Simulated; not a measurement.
**Run report: ReSe₂ (charge −1), single-point calculation**

- system: ReSe₂, charge −1, multiplicity 3
- method: UKS PBE0-D4/def2-TZVPD

The geometry comes from this level: r2SCAN-D4/def2-TZVP.

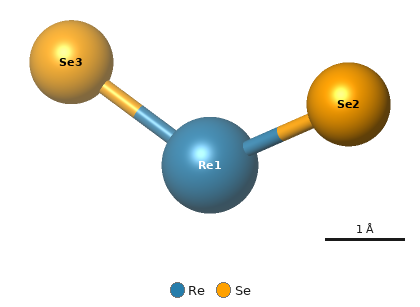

**Figure 1.** The structure (ball-and-stick view, seen at a tilt; atoms are numbered from 1 in the order of the input). Sticks mark near contacts.

Input file
```yaml
crystal:
  periodic: [false, false, false]
  atoms:
    - {symbol: Re, position_ang: [-0.561836, 0.098192, -0.460775]}
    - {symbol: Se, position_ang: [-0.091292, -1.940966, 0.281092]}
    - {symbol: Se, position_ang: [0.653128, 1.842774, 0.179683]}
basis:
  gaussian: {orbitals: def2-TZVPD}
total_charge: -1
magnetization: {spin_polarized: true, initial_magnetization: 2}
hamiltonian: {xc: pbe0, dispersion: d4}
scf: {omitted_lower_state_checks: [starts]}
output: {orbitals: {seedname: orbitals}}
```

Hardware: 4 threads of Arm Neoverse V2, 23 GiB of memory available, shared host.

Command:
```bash
dft run in.yaml --threads 4 --pin off --events-out ev --progress --plain --max-ram 3916MiB
```

The program's output
```
Functional definition: PBE0
  name "PBE0"
  cite "Adamo & Barone, J. Chem. Phys. 110, 6158 (1999) doi:10.1063/1.478522"
  cite "Perdew, Burke & Ernzerhof, Phys. Rev. Lett. 77, 3865 (1996) doi:10.1103/PhysRevLett.77.3865"
  parent pbe
  parameter a = 0.25
  parameter kappa = 0.804
  parameter beta = 0.06672455060314922
  exchange = (1 - a)*pbe_x(kappa = kappa, mu = beta*pi^2/3) + a*exact_x
  correlation = pbe_c(beta = beta)
these checks for a lower state are left out or cut short: starts
1105 factors; integrals over basis functions are off by at most 7.4e-4 eV
mean field evaluation 1: about -132815.5683 eV, gradient 1.7e1 eV
mean field evaluation 2: about -132799.5405 eV, gradient 6.2e1 eV
mean field evaluation 4: about -132816.8095 eV, gradient 1.5e0 eV
mean field evaluation 8: about -132816.9695 eV, gradient 1.5e-1 eV
mean field evaluation 16: about -132816.9706 eV, gradient 3.0e-3 eV
mean field evaluation 32: about -132816.9706 eV, gradient 7.1e-6 eV
mean field -132816.97061242 eV, -4880.9336434302 hartree, gradient 7.1e-6 eV, S^2 2.039054; 0 other end points of the search recorded, 0 dependent functions left out
reference -132816.97064947 eV, -4880.9336447918 hartree; 43, 41 occupied and 114, 116 virtual orbitals, 1105 factors
Total energy: -132817.08443684 eV, -4880.9378264006 hartree
Checks for a lower state left out: starts
```

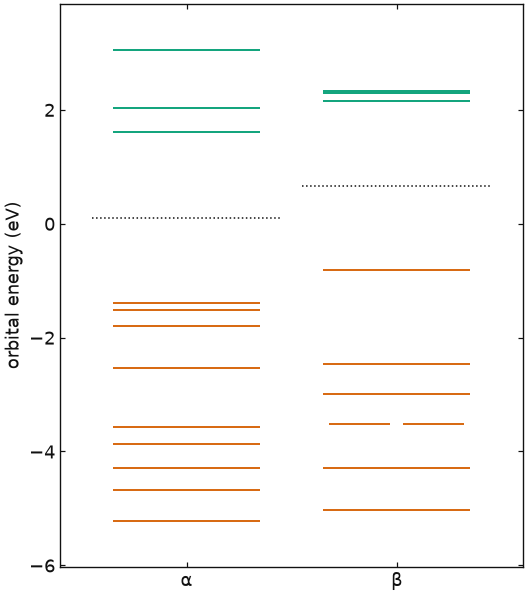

**Figure 2.** Orbital energies near the frontier for α and β spins; the dotted line parts filled from empty levels, and levels within 0.02 eV of each other stand side by side. α: highest filled −1.40 eV, lowest empty 1.61 eV, 3.01 eV apart; β: highest filled −0.82 eV, lowest empty 2.15 eV, 2.97 eV apart.

Key numbers

| quantity | value |
| --- | --- |
| outcome | converged |
| total energy | −132817.0844 eV |
| mean-field energy | −132816.9706 eV |
| dispersion energy | −0.1138 eV |
| ⟨S²⟩ | 2.039 |
| SCF solution under orbital rotations | stable |
| HOMO (either spin) | −0.82 eV |
| LUMO (either spin) | 1.61 eV |
| wall time | 7.5 s (CPU time 27 s) |
| peak memory | 0.64 GiB |
